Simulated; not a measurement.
# K3CO (Pm-3m): from the cell to its phonons

Task: relax K3CO (Pm-3m), then find its harmonic phonons.

Method: DFT PBEsol, scalar-relativistic, plane waves, PAW; PAW set soft_1.

## Step 1: Set-up

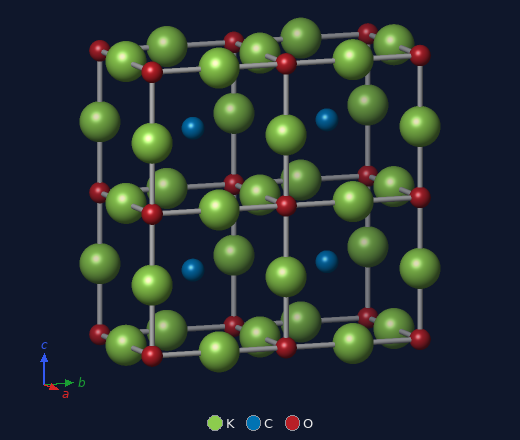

The starting structure, seen from a free direction (potassium green, carbon blue, oxygen red). 1×2×2 cells are drawn. Some periodic images of atoms are drawn too.

## Step 2: A magnetic order at the starting cell, 5 atoms

Phonons depend on the magnetic state, so simple orders are compared first, at the starting cell. This run starts ferromagnetic.

The input, input.yaml:

```yaml
crystal:
  lattice:
    - [5.231062, 0.0, 0.0]
    - [0.0, 5.231062, 0.0]
    - [0.0, 0.0, 5.231062]
  atoms:
    - { symbol: K, position: [0.0, 0.0, 0.5] }
    - { symbol: K, position: [0.0, 0.5, 0.0] }
    - { symbol: K, position: [0.5, 0.0, 0.0] }
    - { symbol: C, position: [0.5, 0.5, 0.5], spin: 1.0 }
    - { symbol: O, position: [0.0, 0.0, 0.0] }
kpoints:
  mp_grid: { grid: [6, 6, 6] }
hamiltonian:
  xc: pbesol
  pseudopotentials: { kind: paw, paw: { folder: soft_1 }, xc_functional: pbe }
scf:
  occupations: { method: gaussian, width: 0.05 }
  max_iter: 100
output:
  forces: true
  stress: true
  eigenvalues: true
  populations: true
magnetization:
  spin_polarized: true
```

On the command line:

```sh
$ dft run input.yaml --threads 4 --pin off --max-ram 10240MiB --backend cpu --events-out ev --progress --plain --runs-dir out
```

Numbers of over 12 decimals in the logs are rounded to 6 here.

The program printed:

```text
Engine: dft, aarch64-unknown-linux-gnu
Pseudopotentials: kind: paw
Pseudopotential: K, paw, valence charge 9, recommended cutoff 420 eV (normal), soft_1/K.paw
Pseudopotential: C, paw, valence charge 4, recommended cutoff 420 eV (normal), soft_1/C.paw
Pseudopotential: O, paw, valence charge 6, recommended cutoff 420 eV (normal), soft_1/O.paw
[...]
k-point 19 ↓: bands = [... 15 lower, 2.2135, 2.2135, 4.3566, 4.3566, 4.3566, 7.8060, 7.8060, 7.8060, ... 1 higher]
--- Löwdin populations: 5 sites ---
  site symbol       q [e]    m [muB]
     0      K      8.2385     0.0302
     1      K      8.2385     0.0302
     2      K      8.2385     0.0302
     3      C      4.6704     2.7646
     4      O      7.2896     0.1004
  spilling = 0.008768 (of n_electrons = 37.000000)
[key lines of the parts left out:]
SCF converged after 12 iterations
Magnetization: 3.0000 μB (20.0000 up, 17.0000 down)
Free energy (F): -5351.231496 eV
Fermi energy:    3.333427 eV
P = ⅓ Tr σ = -1.1834 GPa (-11.834 kbar)
```

The job ended after 3.7 s (4 threads of Arm Neoverse V1, shared host; peak memory 0.46 GiB).

This step gave:

```yaml
magnetization: 3.000 μB
absolute_magnetization: 3.007 μB
site_moments: 0.01079, 0.01079, 0.01079, 2.427, 0.09133 μB
pressure: -1.183 GPa
volume_per_atom: 28.63 Å³
gap_on_the_k_mesh: 0.3673 eV
gap_by_spin: 1.361, 0.3673 eV
direct_gap_on_mesh: 0.4367 eV
```

At this level the gap is 0.37 eV on the k-mesh of the self-consistent run, which can miss the band edges. The cell carries a net spin moment of 3.00 μB and an absolute one of 3.01 μB.

## Step 3: A magnetic order at the starting cell, 10 atoms

Phonons depend on the magnetic state, so simple orders are compared first, at the starting cell. This run starts antiferromagnetic, q = (0.5, 0.5, 0.5).

System of this step: K3CO (Pm-3m). Symmetry: Pm-3m, No. 221, cubic system. Conventional cell: a = 5.231 Å, b = 5.231 Å, c = 5.231 Å, α = 90.00°, β = 90.00°, γ = 90.00°. Nearest to K lie 2 O at 2.62 Å. C has 12 K at 3.70 Å nearest. O has 6 K at 2.62 Å nearest. Farther neighbours and most contacts between anions are not listed.

input.yaml, the sections that differ from step 2:

```yaml
crystal:
  lattice:
    - [5.231062, 5.231062, 0.0]
    - [5.231062, 0.0, 5.231062]
    - [5.231062, 0.0, -5.231062]
  atoms:
    - { symbol: K, position: [0.0, 0.25, 0.75] }
    - { symbol: K, position: [0.0, 0.75, 0.25] }
    - { symbol: K, position: [0.5, 0.75, 0.75] }
    - { symbol: K, position: [0.5, 0.25, 0.25] }
    - { symbol: K, position: [0.0, 0.25, 0.25] }
    - { symbol: K, position: [0.0, 0.75, 0.75] }
    - { symbol: C, position: [0.5, 0.25, 0.75], spin: 1.0 }
    - { symbol: C, position: [0.5, 0.75, 0.25], spin: -1.0 }
    - { symbol: O, position: [0.0, 0.0, 0.0] }
    - { symbol: O, position: [0.0, 0.5, 0.5] }
# kpoints, hamiltonian, scf, output, magnetization: as in step 2
```

The program printed:

```text
[...]
Crystal: 10 atoms, lattice volume = 286.286 Å³
Basis set: ecut = 420 eV, 5601 PW (Γ), exchange–correlation on 100×100×100 points (8 copies of the dense FFT grid, shifted against one another)
Bands: 48, of which v1, the nominal top of the filled ones, is band 37 counted from 1 (36 counted from 0)
Symmetry: 48 space group operations
[...]
site symbol       q [e]    m [muB]
     0      K      8.2399     0.0000
     1      K      8.2399     0.0000
     2      K      8.2399     0.0000
     3      K      8.2399     0.0000
     4      K      8.2399     0.0000
     5      K      8.2399     0.0000
     6      C      4.6586     2.7497
     7      C      4.6586    -2.7497
     8      O      7.2962     0.0000
     9      O      7.2962     0.0000
  spilling = 0.008794 (of n_electrons = 74.000000)
[key lines of the parts left out:]
SCF converged after 12 iterations
Magnetization: 0.0000 μB (37.0000 up, 37.0000 down)
Free energy (F): -10702.496850 eV
Fermi energy:    3.577702 eV
P = ⅓ Tr σ = -1.1864 GPa (-11.864 kbar)
```

The job ended after 6.9 s (4 threads; peak memory 0.84 GiB; 26 s of CPU time).

At this level the gap is 0.85 eV on the k-mesh of the self-consistent run, which can miss the band edges. The cell carries a net spin moment of 0.00 μB and an absolute one of 5.71 μB, so the moments cancel.

## Step 4: A magnetic order at the starting cell, 10 atoms (run 2)

Phonons depend on the magnetic state, so simple orders are compared first, at the starting cell. This run starts antiferromagnetic, q = (0, 0, 0.5).

input.yaml, the sections that differ from step 3:

```yaml
crystal:
  lattice:
    - [5.231062, 0.0, 0.0]
    - [0.0, 5.231062, 0.0]
    - [0.0, 0.0, 10.462124]
  atoms:
    - { symbol: K, position: [0.0, 0.0, 0.25] }
    - { symbol: K, position: [0.0, 0.0, 0.75] }
    - { symbol: K, position: [0.0, 0.5, 0.0] }
    - { symbol: K, position: [0.0, 0.5, 0.5] }
    - { symbol: K, position: [0.5, 0.0, 0.0] }
    - { symbol: K, position: [0.5, 0.0, 0.5] }
    - { symbol: C, position: [0.5, 0.5, 0.25], spin: 1.0 }
    - { symbol: C, position: [0.5, 0.5, 0.75], spin: -1.0 }
    - { symbol: O, position: [0.0, 0.0, 0.0] }
    - { symbol: O, position: [0.0, 0.0, 0.5] }
kpoints:
  mp_grid: { grid: [6, 6, 4] }
# hamiltonian, scf, output, magnetization: as in step 3
```

The program printed:

```text
[...]
Crystal: 10 atoms, lattice volume = 286.286 Å³
Basis set: ecut = 420 eV, 5627 PW (Γ), exchange–correlation on 72×72×144 points (8 copies of the dense FFT grid, shifted against one another)
Bands: 48, of which v1, the nominal top of the filled ones, is band 37 counted from 1 (36 counted from 0)
Symmetry: 16 space group operations
[...]
site symbol       q [e]    m [muB]
     0      K      8.2382     0.0299
     1      K      8.2382    -0.0299
     2      K      8.2396     0.0000
     3      K      8.2396     0.0000
     4      K      8.2396     0.0000
     5      K      8.2396     0.0000
     6      C      4.6641     2.7568
     7      C      4.6641    -2.7568
     8      O      7.2932     0.0000
     9      O      7.2932     0.0000
  spilling = 0.008792 (of n_electrons = 74.000000)
[key lines of the parts left out:]
SCF converged after 13 iterations
Magnetization: 0.0000 μB (37.0000 up, 37.0000 down)
Free energy (F): -10702.479617 eV
Fermi energy:    3.467446 eV
P = ⅓ Tr σ = -1.1923 GPa (-11.923 kbar)
```

Elapsed: 14 s, on 4 threads; peak memory 1 GiB.

The cell carries a net spin moment of 0.00 μB and an absolute one of 5.78 μB, so the moments cancel.

## Step 5: The orders compared

An antiferromagnetic start is carried into the relaxation if it ends more than 3 meV per atom below the ferromagnetic start.

Numbers from this step:

- start carried on: antiferromagnetic, q = (0.5, 0.5, 0.5)

Orders, by row:

| starting order | atoms | energy from the first start (meV/atom) | largest moment (μB) | gap on mesh (eV) | net moment of the cell (μB) | order kept |
| --- | --- | --- | --- | --- | --- | --- |
| ferromagnetic | 5 | 0 | 2.43 | 0.37 | 3 | yes |
| antiferromagnetic, q = (0.5, 0.5, 0.5) | 10 | -3.4 | 2.42 | 0.85 | 0 | yes |
| antiferromagnetic, q = (0, 0, 0.5) | 10 | -1.7 | 2.42 | 0.66 | 0 | yes |

The start carried on is the antiferromagnetic, q = (0.5, 0.5, 0.5) one.

## Step 6: Relaxation

The cell and atoms are relaxed, since residual forces and stress would shift the frequencies.

input.yaml, the sections that differ from step 4:

```yaml
crystal:
  lattice:
    - [5.231062, 5.231062, 0.0]
    - [5.231062, 0.0, 5.231062]
    - [5.231062, 0.0, -5.231062]
  atoms:
    - { symbol: K, position: [0.0, 0.25, 0.75] }
    - { symbol: K, position: [0.0, 0.75, 0.25] }
    - { symbol: K, position: [0.5, 0.75, 0.75] }
    - { symbol: K, position: [0.5, 0.25, 0.25] }
    - { symbol: K, position: [0.0, 0.25, 0.25] }
    - { symbol: K, position: [0.0, 0.75, 0.75] }
    - { symbol: C, position: [0.5, 0.25, 0.75], spin: 2.66 }
    - { symbol: C, position: [0.5, 0.75, 0.25], spin: -2.66 }
    - { symbol: O, position: [0.0, 0.0, 0.0] }
    - { symbol: O, position: [0.0, 0.5, 0.5] }
kpoints:
  mp_grid: { grid: [6, 6, 6] }
scf:
  occupations: { method: gaussian, width: 0.02 }
relax:
  adjacent_minimum: "off"
  f_tol: 0.005
  max_steps: 80
  cell: { stress_tol: 0.05 }
# hamiltonian, output, magnetization: as in step 4
```

The program printed:

```text
[...]
Crystal: 10 atoms, lattice volume = 286.286 Å³
Basis set: ecut = 420 eV, 5601 PW (Γ), exchange–correlation on 100×100×100 points (8 copies of the dense FFT grid, shifted against one another)
Bands: 50, of which v1, the nominal top of the filled ones, is band 37 counted from 1 (36 counted from 0)
Symmetry: 48 space group operations
[...]
k-points: 16 of 216
[...]
Starting moments: Σ|m| = 5.32 μB on 2 of 10 sites
[...]
SCF iter   1: F=—  HF=-10704.586413 eV  |F-HF|=—  |Δ(HF+E_count)|=         —  Δρ=3.53e-2 (↑3.53e-2 ↓3.53e-2)  dr2=1.19e1  dr2_m=1.14e-1  M=0.000 μB ∫|m|=5.473 μB  β_m=0.30  ethr=3.10e-3  ⟨swp⟩=9.6  Hψ=3970  notcnv=0  defer=3
[...]
SCF iter  14: F=-10702.496850 eV  HF=-10702.496850 eV  |F-HF|=8.38e-8  |Δ(HF+E_count)|=   2.65e-7  Δρ=1.74e-6 (↑1.74e-6 ↓1.74e-6)  dr2=2.44e-8  dr2_m=3.91e-9  M=0.000 μB ∫|m|=5.708 μB  ethr=1.23e-10  ⟨swp⟩=14.1  Hψ=3815  notcnv=0
SCF 1 converged in 14 iterations: F = -10702.496850 eV  dr2 = 2.44e-8
[...]
relax step   1: F+E_penalty+E_count = -10702.49685014 eV  Δ(F+E_penalty+E_count) = +0.000e0 eV  max|allowed force component| = 1.259e-28 eV/Å  Δτ_max = 0.0000 Å  P = -1.186 GPa  Ω = 286.286 Å³  (14 SCF iters, dr2 threshold 1.00e-7 eV, accepted)
Crystal: 10 atoms, lattice volume = 268.818 Å³
Basis set: ecut = 420 eV, 5209 PW (Γ), exchange–correlation on 100×100×100 points (8 copies of the dense FFT grid, shifted against one another)
[...]
Starting moments: Σ|m| = 5.32 μB on 2 of 10 sites; this step starts from the density that it was given
[...]
iter 1 solved again at ethr=4.48e-5 eV; its pass at ethr=3.10e-3 eV (dr2=3.32e-2 eV) is discarded
[...]
SCF iter   7: F=-10702.573674 eV  HF=-10702.573673 eV  |F-HF|=7.15e-8  |Δ(HF+E_count)|=   3.95e-7  Δρ=1.89e-6 (↑1.89e-6 ↓1.89e-6)  dr2=3.68e-8  dr2_m=1.17e-9  M=0.000 μB ∫|m|=5.699 μB  ethr=1.29e-9  ⟨swp⟩=2.5  Hψ=2474  notcnv=0
SCF 2 converged in 7 iterations: F = -10702.573674 eV  dr2 = 3.68e-8
[...]
relax step   2: F+E_penalty+E_count = -10702.57367356 eV  Δ(F+E_penalty+E_count) = -7.682e-2 eV  max|allowed force component| = 1.262e-28 eV/Å  Δτ_max = 0.0000 Å  P = -0.008 GPa  Ω = 268.818 Å³  energy of the carried Pulay correction = +8.220e-3 eV  (7 SCF iters, dr2 threshold 1.00e-6 eV, accepted)
[...]
SCF iter   6: F=-10702.567995 eV  HF=-10702.567995 eV  |F-HF|=1.07e-10  |Δ(HF+E_count)|=   2.19e-9  Δρ=6.68e-8 (↑6.68e-8 ↓6.68e-8)  dr2=5.56e-11  dr2_m=2.49e-12  M=0.000 μB ∫|m|=5.699 μB  ethr=1.00e-12  ⟨swp⟩=4.1  Hψ=3106  notcnv=0
SCF 3 converged in 6 iterations: F = -10702.567995 eV  dr2 = 5.56e-11
relax step   3: F+E_penalty+E_count = -10702.56799482 eV  Δ(F+E_penalty+E_count) = +5.679e-3 eV  max|allowed force component| = 1.015e-28 eV/Å  Δτ_max = 0.0000 Å  P = -0.051 GPa  Ω = 268.818 Å³  stress off target by 5.09e-2 GPa  SCF on the basis re-selected at this cell (its energy is not comparable with the rows above)  (6 SCF iters)
[...]
relax step   4: F+E_penalty+E_count = -10702.56843432 eV  Δ(F+E_penalty+E_count) = -4.395e-4 eV  max|allowed force component| = 2.616e-29 eV/Å  Δτ_max = 0.0000 Å  P = +0.006 GPa  Ω = 268.111 Å³  energy of the carried Pulay correction = +3.392e-4 eV  (6 SCF iters, dr2 threshold 6.47e-9 eV, accepted)
[...]
SCF iter   1: F=—  HF=-10702.568239 eV  |F-HF|=—  |Δ(HF+E_count)|=         —  Δρ=4.12e-6 (↑4.12e-6 ↓4.12e-6)  dr2=2.59e-8  dr2_m=2.70e-9  M=0.000 μB ∫|m|=5.698 μB  β_m=0.30  ethr=3.27e-7  ⟨swp⟩=4.7  Hψ=6126  notcnv=0
eigensolver tolerance schedule: the retry pair's looser diagonalisation over-reported the residual by 9352.47 of it (diagonalisation noise at 74.56 of the residual, at the tolerance the schedule requests for it); recorded, not acted on — ethr = c·dr2/N_el stays at c = 1.0e-1
[...]
SCF iter   2: F=—  HF=-10702.568059 eV  |F-HF|=—  |Δ(HF+E_count)|=   1.80e-4  Δρ=2.72e-6 (↑2.72e-6 ↓2.72e-6)  dr2=1.10e-8  dr2_m=1.35e-9  M=0.000 μB ∫|m|=5.698 μB  β_m=0.49  ethr=3.50e-11  ⟨swp⟩=3.1  Hψ=1521  notcnv=0
[...]
SCF iter   6: F=-10702.568059 eV  HF=-10702.568059 eV  |F-HF|=1.27e-11  |Δ(HF+E_count)|=  2.18e-11  Δρ=2.27e-8 (↑2.27e-8 ↓2.27e-8)  dr2=6.73e-12  dr2_m=2.40e-14  M=0.000 μB ∫|m|=5.698 μB  ethr=1.00e-12  ⟨swp⟩=3.1  Hψ=1955  notcnv=0
SCF 5 converged in 6 iterations: F = -10702.568059 eV  dr2 = 6.73e-12
relax step   5: F+E_penalty+E_count = -10702.56805913 eV  Δ(F+E_penalty+E_count) = +3.752e-4 eV  max|allowed force component| = 1.979e-29 eV/Å  Δτ_max = 0.0000 Å  P = +0.004 GPa  Ω = 268.111 Å³  stress off target by 4.01e-3 GPa  SCF on the basis re-selected at this cell (its energy is not comparable with the rows above)  (6 SCF iters)
[...]
SCF converged after 6 iterations
Magnetization: 0.0000 μB (37.0000 up, 37.0000 down)
Absolute magnetization: 5.6989 μB (∫|ρ↑−ρ↓|, with the PAW one-centre terms)
[...]
Per-site moments (μB) at R_I (Å): [(-2.0247799825966916e-17, 1.055575), (2.0247799825966916e-17, 1.055575), (-4.675455258124757e-16, 1.055575), (4.675455258124757e-16, 1.055575), (4.95326745681455e-16, 1.055575), (-4.95326745681455e-16, 1.055575), (2.397374, 1.492808), (-2.397374, 1.492808), (1.757126471644217e-16, 1.055575), (-1.7571264716442157e-16, 1.055575)]
Free energy (F): -10702.568059 eV
[...]
Internal energy: -10702.568059 eV  (E = F + TS)
E sigma→0 (E₀):  -10702.568059 eV
Fermi energy:    3.989917 eV
[...]
--- Stress (GPa, compression-positive) ---
        0.004009      -0.000000      -0.000000
       -0.000000       0.004009       0.000000
       -0.000000      -0.000000       0.004009
  P = ⅓ Tr σ = 0.0040 GPa (0.040 kbar)
--- Band table (eV; the first three rows and the last of 32) ---
  k-point 0 ↑: bands = [... 33 lower, 2.5360, 3.6196, 3.6196, 3.6196, 4.9635, 4.9635, 4.9635, 5.3365, ... 9 higher]
  k-point 1 ↑: bands = [... 33 lower, 2.6296, 3.5294, 3.5471, 3.5471, 4.6777, 4.9047, 4.9047, 5.7622, ... 9 higher]
  k-point 2 ↑: bands = [... 33 lower, 2.8213, 3.3047, 3.3526, 3.3526, 4.4370, 4.8021, 4.8021, 6.4199, ... 9 higher]
  k-point 15 ↓: bands = [... 33 lower, 2.9098, 3.2947, 3.4446, 3.4938, 4.4570, 4.6162, 4.6574, 7.1555, ... 9 higher]
--- Relaxed structure (3 steps of the walk, 3 accepted, 2 SCFs on fresh bases) ---
  F+E_penalty+E_count = -10702.56805913 eV   max|allowed force component| = 1.979e-29 eV/Å   (the final SCF, on the basis selected at the relaxed cell)
  cell:  # Å, volume = 268.1112 Å³
    - [5.117938, 5.117938, 0]
    - [5.117938, 0, 5.117938]
    - [5.117938, 0, -5.117938]
  atoms:
    - { symbol: K, position: [0, 0.25, 0.75] }
    - { symbol: K, position: [0, 0.75, 0.25] }
    - { symbol: K, position: [0.5, 0.75, 0.75] }
    - { symbol: K, position: [0.5, 0.25, 0.25] }
    - { symbol: K, position: [0, 0.25, 0.25] }
    - { symbol: K, position: [0, 0.75, 0.75] }
    - { symbol: C, position: [0.5, 0.250000, 0.750000] }
    - { symbol: C, position: [0.5, 0.750000, 0.25] }
    - { symbol: O, position: [0, 0, 0] }
    - { symbol: O, position: [0, 0.5, 0.5] }
--- Löwdin populations: 10 sites ---
  site symbol       q [e]    m [muB]
     0      K      8.2316     0.0000
     1      K      8.2316     0.0000
     2      K      8.2316     0.0000
     3      K      8.2316     0.0000
     4      K      8.2316     0.0000
     5      K      8.2316     0.0000
     6      C      4.6569     2.7508
     7      C      4.6569    -2.7508
     8      O      7.3146     0.0000
     9      O      7.3146     0.0000
  spilling = 0.009018 (of n_electrons = 74.000000)
```

Elapsed: 25 s, on 4 threads; peak memory 0.87 GiB; 96 s of CPU time.

Relaxation path:

| step | energy less that of the first step (eV) | largest force component (eV/Å) | pressure (GPa) | volume (Å³) |
| --- | --- | --- | --- | --- |
| 1 | 0.0000 | 0.0000 | -1.19 | 286.29 |
| 2 | -0.0768 | 0.0000 | -0.01 | 268.82 |
| 3* | -0.0711 | 0.0000 | -0.05 | 268.82 |
| 4 | -0.0716 | 0.0000 | 0.01 | 268.11 |
| 5* | -0.0712 | 0.0000 | 0.00 | 268.11 |

Relaxation steps marked * repeat the geometry before them on a plane-wave basis chosen anew for their cell, so energy and pressure can jump there.

The run keeps the 48 symmetry operations that it works with, so distortions that break them were not tested.

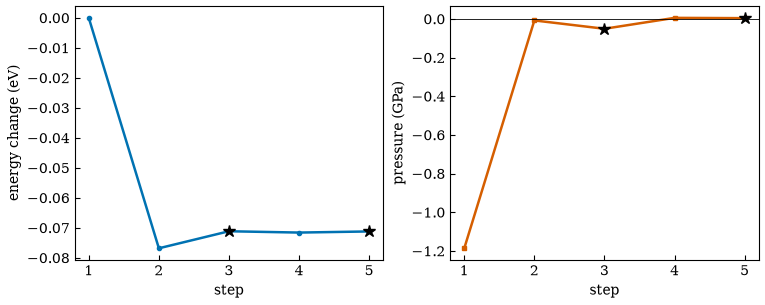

Energy and pressure along the relaxation. Stars mark steps on a basis chosen anew.

| cell as run | before | after | change |
| --- | --- | --- | --- |
| a (Å) | 7.398 | 7.238 | -2.2 % |
| b (Å) | 7.398 | 7.238 | -2.2 % |
| c (Å) | 7.398 | 7.238 | -2.2 % |
| volume (Å³/atom) | 28.63 | 26.81 | -6.3 % |

Numbers from this step:

| Quantity | Value |
| --- | --- |
| absolute magnetization | 5.699 μB |
| pressure | 0.004009 GPa |
| gap on the k-mesh | 0.7408 eV |
| volume per atom | 26.81 Å³ |
| gap by spin | 0.7408, 0.7408 eV |
| direct gap on mesh | 0.8513 eV |

In this step the volume went from 28.63 to 26.81 Å³/atom.

## Step 7: Relaxing to small forces for the phonons

Phonons need a cell at rest on their own settings, so the relaxation is repeated with tight tolerances on forces and stress on the k mesh and occupations of the first response run.

input.yaml, the sections that differ from step 6:

```yaml
crystal:
  lattice:
    - [5.1179378756, 5.1179378756, 0.0]
    - [5.1179378756, 0.0, 5.1179378756]
    - [5.1179378756, 0.0, -5.1179378756]
  atoms:
    - { symbol: K, position: [0.0, 0.25, 0.75] }
    - { symbol: K, position: [0.0, 0.75, 0.25] }
    - { symbol: K, position: [0.5, 0.75, 0.75] }
    - { symbol: K, position: [0.5, 0.25, 0.25] }
    - { symbol: K, position: [0.0, 0.25, 0.25] }
    - { symbol: K, position: [0.0, 0.75, 0.75] }
    - { symbol: C, position: [0.5, 0.25, 0.75], spin: 2.64 }
    - { symbol: C, position: [0.5, 0.75, 0.25], spin: -2.64 }
    - { symbol: O, position: [0.0, 0.0, 0.0] }
    - { symbol: O, position: [0.0, 0.5, 0.5] }
relax:
  adjacent_minimum: "off"
  f_tol: 0.001
  max_steps: 60
  cell: { stress_tol: 0.01 }
# kpoints, hamiltonian, scf, output, magnetization: as in step 6
```

The program printed:

```text
[...]
Crystal: 10 atoms, lattice volume = 268.111 Å³
Basis set: ecut = 420 eV, 5209 PW (Γ), exchange–correlation on 100×100×100 points (8 copies of the dense FFT grid, shifted against one another)
Bands: 50, of which v1, the nominal top of the filled ones, is band 37 counted from 1 (36 counted from 0)
Symmetry: 48 space group operations
[...]
site symbol       q [e]    m [muB]
     0      K      8.2316    -0.0000
     1      K      8.2316    -0.0000
     2      K      8.2316    -0.0000
     3      K      8.2316    -0.0000
     4      K      8.2316    -0.0000
     5      K      8.2316    -0.0000
     6      C      4.6569     2.7508
     7      C      4.6569    -2.7508
     8      O      7.3146    -0.0000
     9      O      7.3146    -0.0000
  spilling = 0.009018 (of n_electrons = 74.000000)
[key lines of the parts left out:]
SCF converged after 6 iterations
Magnetization: 0.0000 μB (37.0000 up, 37.0000 down)
Free energy (F): -10702.568059 eV
Fermi energy:    3.989917 eV
P = ⅓ Tr σ = 0.0040 GPa (0.040 kbar)
```

The job ended after 12 s (4 threads; peak memory 0.83 GiB; 43 s of CPU time).

Little changed from the start: no atom moved by 0.005 Å and no cell edge by 0.1 %.

Numbers from this step:

```
pressure : 0.004008 GPa
```

The forces vanish by symmetry and the pressure is 0.004 GPa, within the tolerances set. The cell now holds 26.81 Å³/atom.

(Part 1 of 2 ends here.)

[Logs are printed without paths, hosts, clocks, repeated set-up lines and the standing remarks that a program may print on its own settings, such as how far it seeks lower states.]

[Hosts, paths, dates, database ids (printed as entryN), source tags and the programs' standing remarks are cut or masked in the printed files.]
